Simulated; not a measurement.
# Spin waves in TlNiF₃

TlNiF₃, cubic, space group Pm3̄m (No. 221); a = 4.087 Å. Magnons computed with PBE with a Hubbard term (U − J = 6.0 eV on Ni, a chosen value on which the result depends), from exchange couplings between the atomic moments.

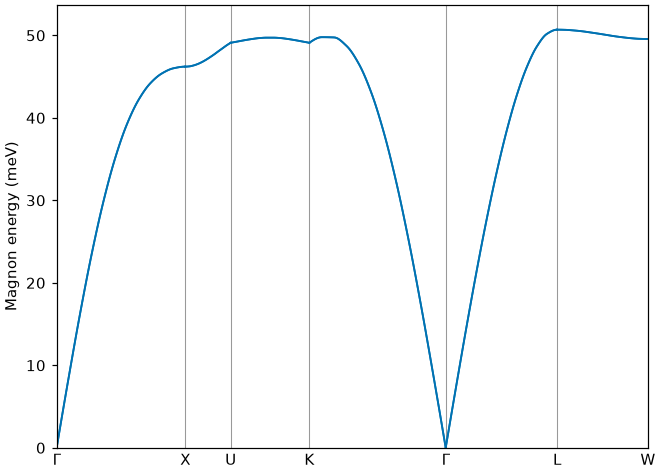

The order computed is antiferromagnetic, with moments of 1.75 μB on Ni. Of the magnetic orders that were compared for this material it has the lowest energy; the real crystal may still order differently. Two branches, one for each magnetic atom of the cell and coinciding, reach up to 50.7 meV, at L. From Γ towards X the energy starts out roughly in proportion to the wavevector, as it should in an antiferromagnet. The path runs in the Brillouin zone of the magnetic cell, which is smaller than that of the crystal. The calculation knows no magnetic anisotropy, which would open a small gap at Γ.

Whether TlNiF₃ takes this structure at room conditions isn't tested here.

The run (SCF, exchange couplings and bands, from a saved state, PBE+U, spin-polarised, TlNiF3, 10 atoms, k-mesh 4×8×8, cutoff 420 eV) took 4.1 min on 4 threads of Arm Neoverse V1, shared host. The earlier runs whose files it reads are not counted.
